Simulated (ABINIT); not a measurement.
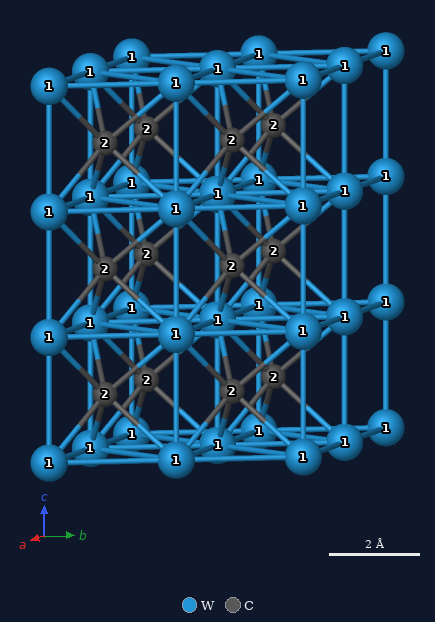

The structure as given in the input (ball-and-stick view of the cell of the calculation, repeated 2 × 2 × 3, seen slightly off an axis; atoms are numbered from 1 in the order of the input). An atom can appear more than once, as a periodic image.

**Run report: WC, optical-spectrum calculation (part 1 of 2)**

The run: optical-spectrum calculation of WC (P-6m2, 2 atoms in the cell). Method and program: Kohn-Sham DFT of a periodic cell, LDA, PseudoDojo NC SR LDA v0.4.1 standard, no spin polarisation (ABINIT 10.8.3).

The structure derives from an entry of the Crystallography Open Database.

## Input
```
ndtset 3

pp_dirpath "./"
pseudos "W.upf, C.upf"

acell 5.4924889812 5.4924889812 5.3603971251
rprim
     1.0000000000     0.0000000000     0.0000000000
    -0.5000000000     0.8660254038     0.0000000000
     0.0000000000     0.0000000000     1.0000000000
ntypat 2
znucl 74 6
natom 2
typat 1 2
xred
            0.0            0.0            0.0
            2/3            1/3            1/2

ecut 31.0

ngkpt 12 12 10
nshiftk 1
shiftk 0.0 0.0 0.5
istwfk *1

ixc 7

occopt 3
tsmear 0.05 eV

nstep 80

iomode 3
prteig 0
prtebands 0

nband1 13
tolvrs1 1.0e-12
prtden1 1
prtwf1 0
kptopt1 1

iscf2 -3
getden2 1
nband2 21
nbdbuf2 4
tolwfr2 1.0e-12
nstep2 120
prtden2 0
kptopt2 1

optdriver3 8
wfk_task3 "wfk_optics_fullbz"
getwfk3 2
nband3 17
kptopt3 1
prtevk3 1
inclvkb3 2
```

## File optic.abi
```
&FILES
 ddkfile_1 = 'runo_DS3_1_EVK.nc',
 ddkfile_2 = 'runo_DS3_2_EVK.nc',
 ddkfile_3 = 'runo_DS3_3_EVK.nc',
 wfkfile = 'runo_DS3_WFK.nc'
/
&PARAMETERS
 broadening = 0.003675,
 domega = 0.002,
 maxomega = 0.8,
 scissor = 0.000000,
 tolerance = 0.002
/
&COMPUTATIONS
 num_lin_comp = 2,
 lin_comp = 11,33,
 num_nonlin_comp = 0
/
```

Command:
```bash
abinit run.abi > log 2>&1
optic optic.abi > optic.log 2>&1
```

## Output
```
.Version 10.8.3 of ABINIT
 DATASET    1 : space group P-6 m 2 (#187); Bravais hP (primitive hexag.)
================================================================================
 Values of the parameters that define the memory need for DATASET  1.
     intxc =       0    ionmov =       0      iscf =       7    lmnmax =       8
     lnmax =       8     mgfft =      30  mpssoang =       4    mqgrid =    3001
     natom =       2  nloc_mem =       1    nspden =       1   nspinor =       1
    nsppol =       1      nsym =      12    n1xccc =    2501    ntypat =       2
    occopt =       3   xclevel =       1
       mpw =        1166          nfft =       27000          nkpt =          95
================================================================================
================================================================================

 DATASET    2 : space group P-6 m 2 (#187); Bravais hP (primitive hexag.)
================================================================================
 Values of the parameters that define the memory need for DATASET  2.
     intxc =       0    ionmov =       0      iscf =      -3    lmnmax =       8
     lnmax =       8     mgfft =      30  mpssoang =       4    mqgrid =    3001
     natom =       2  nloc_mem =       1    nspden =       1   nspinor =       1
    nsppol =       1      nsym =      12    n1xccc =    2501    ntypat =       2
    occopt =       3   xclevel =       1
       mpw =        1166          nfft =       27000          nkpt =          95
================================================================================
================================================================================

 DATASET    3 : space group P-6 m 2 (#187); Bravais hP (primitive hexag.)
================================================================================
 Values of the parameters that define the memory need for DATASET  3.
     intxc =       0    ionmov =       0      iscf =       7    lmnmax =       8
     lnmax =       8     mgfft =      30  mpssoang =       4    mqgrid =    3001
     natom =       2  nloc_mem =       1    nspden =       1   nspinor =       1
    nsppol =       1      nsym =      12    n1xccc =    2501    ntypat =       2
    occopt =       3   xclevel =       1
       mpw =        1166          nfft =       27000          nkpt =          95
================================================================================
================================================================================

--------------------------------------------------------------------------------
------------- Echo of variables that govern the present computation ------------
--------------------------------------------------------------------------------
 -outvars: echo values of preprocessed input variables --------
            acell      5.4924889812E+00  5.4924889812E+00  5.3603971251E+00 Bohr
              amu      1.83850000E+02  1.20110000E+01
             ecut      3.10000000E+01 Hartree
           getden1          0
           getden2          1
           getden3          0
           getwfk1          0
           getwfk2          0
           getwfk3          2
             iscf1          7
             iscf2         -3
             iscf3          7
              ixc           7
           jdtset        1    2    3
                       outvar_i_n : Printing only first  50 k-points.
         kptrlatt       12    0    0      0   12    0      0    0   10
          kptrlen      5.36039713E+01
            natom           2
            nband1         13
            nband2         21
            nband3         17
           nbdbuf1          0
           nbdbuf2          4
           nbdbuf3          0
           ndtset           3
            ngfft          30      30      30
             nkpt          95
            nstep1         80
            nstep2        120
            nstep3         80
             nsym          12
           ntypat           2
                       prtocc : prtvol=0, do not print more k-points.
                       prtocc : prtvol=0, do not print more k-points.
                       prtocc : prtvol=0, do not print more k-points.
           occopt           3
        optdriver1          0
        optdriver2          0
        optdriver3          8
           prtden1          1
           prtden2          0
           prtden3          1
        prtebands           0
           prteig           0
           prtevk1          0
           prtevk2          0
           prtevk3          1
            prtwf1          0
            prtwf2          1
            prtwf3          1
            rprim      1.0000000000E+00  0.0000000000E+00  0.0000000000E+00
                      -5.0000000000E-01  8.6602540380E-01  0.0000000000E+00
                       0.0000000000E+00  0.0000000000E+00  1.0000000000E+00
           shiftk      0.00000000E+00  0.00000000E+00  5.00000000E-01
          spgroup         187
           tolvrs1     1.00000000E-12
           tolvrs2     0.00000000E+00
           tolvrs3     0.00000000E+00
           tolwfr1     0.00000000E+00
           tolwfr2     1.00000000E-12
           tolwfr3     0.00000000E+00
           tsmear      1.83746611E-03 Hartree
            typat      1  2
         wfk_task1          0
         wfk_task2          0
         wfk_task3          7
                       outvars : Printing only first  50 k-points.
           xangst      0.0000000000E+00  0.0000000000E+00  0.0000000000E+00
                       1.4532499990E+00  8.3903427814E-01  1.4182999990E+00
            xcart      0.0000000000E+00  0.0000000000E+00  0.0000000000E+00
                       2.7462444906E+00  1.5855449959E+00  2.6801985626E+00
             xred      0.0000000000E+00  0.0000000000E+00  0.0000000000E+00
                       6.6666666667E-01  3.3333333333E-01  5.0000000000E-01
            znucl       74.00000    6.00000

================================================================================

 chkinp: Checking input parameters for consistency, jdtset=   1.

 chkinp: Checking input parameters for consistency, jdtset=   2.

 chkinp: Checking input parameters for consistency, jdtset=   3.

================================================================================
== DATASET  1 ==================================================================

--- !DatasetInfo
iteration_state: {dtset: 1, }
dimensions: {natom: 2, nkpt: 95, mband: 13, nsppol: 1, nspinor: 1, nspden: 1, mpw: 1166, }
cutoff_energies: {ecut:  31.0, pawecutdg:  -1.0, }
electrons: {nelect:   1.80000000E+01, charge:   0.00000000E+00, occopt:   3.00000000E+00, tsmear:   1.83746611E-03, }
meta: {optdriver: 0, ionmov: 0, optcell: 0, iscf: 7, paral_kgb: 0, }
...

 Exchange-correlation functional for the present dataset will be:
  LDA: Perdew-Wang 92 LSD fit to Ceperley-Alder data - ixc=7
  J.P.Perdew and Y.Wang, PRB 45, 13244 (1992)

 Real(R)+Recip(G) space primitive vectors, cartesian coordinates (Bohr,Bohr^-1):
 R(1)=  5.4924890  0.0000000  0.0000000  G(1)=  0.1820668  0.1051163  0.0000000
 R(2)= -2.7462445  4.7566350  0.0000000  G(2)=  0.0000000  0.2102327  0.0000000
 R(3)=  0.0000000  0.0000000  5.3603971  G(3)=  0.0000000  0.0000000  0.1865533
 Unit cell volume ucvol=  1.4004448E+02 bohr^3
 Angles (23,13,12)=  9.00000000E+01  9.00000000E+01  1.20000000E+02 degrees

 getcut: wavevector=  0.0000  0.0000  0.0000  ngfft=  30  30  30
         ecut(hartree)=     31.000   => boxcut(ratio)=   2.18086

--- Pseudopotential description ------------------------------------------------
- pspini: atom type   1  psp file is ./W.upf
  74.00000  14.00000  180309                  znucl, zion, pspdat
12 -1012 3 -1 1380                            pspcod,pspxc,lmax,lloc,mmax
     nproj     2     2     2     2

- pspini: atom type   2  psp file is ./C.upf
   6.00000   4.00000  180309                  znucl, zion, pspdat
12 -1012 1 -1 1234                            pspcod,pspxc,lmax,lloc,mmax
     nproj     2     2     0     0

   2.81287878E+02                                ecore*ucvol(ha*bohr**3)
--------------------------------------------------------------------------------

================================================================================

--- !BeginCycle
iteration_state: {dtset: 1, }
solver: {iscf: 7, nstep: 80, nline: 4, wfoptalg: 0, }
tolerances: {tolvrs: 1.00E-12, }
...

     iter   Etot(hartree)      deltaE(h)  residm     vres2
 ETOT  1  -81.814611001850    -8.181E+01 2.298E-01 4.902E+02
 ETOT  2  -81.725508266825     8.910E-02 2.437E-01 8.744E+02
 ETOT  3  -81.974268850636    -2.488E-01 2.709E-02 7.040E-01
 ETOT  4  -81.974589502406    -3.207E-04 7.979E-03 7.165E-02
 ETOT  5  -81.974593113607    -3.611E-06 7.282E-03 4.149E-02
 ETOT  6  -81.974603407332    -1.029E-05 4.640E-03 4.211E-03
 ETOT  7  -81.974604660852    -1.254E-06 1.812E-03 3.833E-06
 ETOT  8  -81.974604661897    -1.045E-09 8.762E-04 2.516E-08
 ETOT  9  -81.974604661899    -1.492E-12 2.642E-03 1.900E-08
 ETOT 10  -81.974604661903    -4.817E-12 2.767E-03 6.985E-12
 ETOT 11  -81.974604661904    -6.963E-13 5.621E-03 6.756E-13

 At SCF step   11       vres2   =  6.76E-13 < tolvrs=  1.00E-12 =>converged.

 Cartesian components of stress tensor (hartree/bohr^3)
  sigma(1 1)=  3.83407067E-04  sigma(3 2)=  0.00000000E+00
  sigma(2 2)=  3.83407067E-04  sigma(3 1)=  0.00000000E+00
  sigma(3 3)=  4.61898486E-04  sigma(2 1)=  0.00000000E+00
```
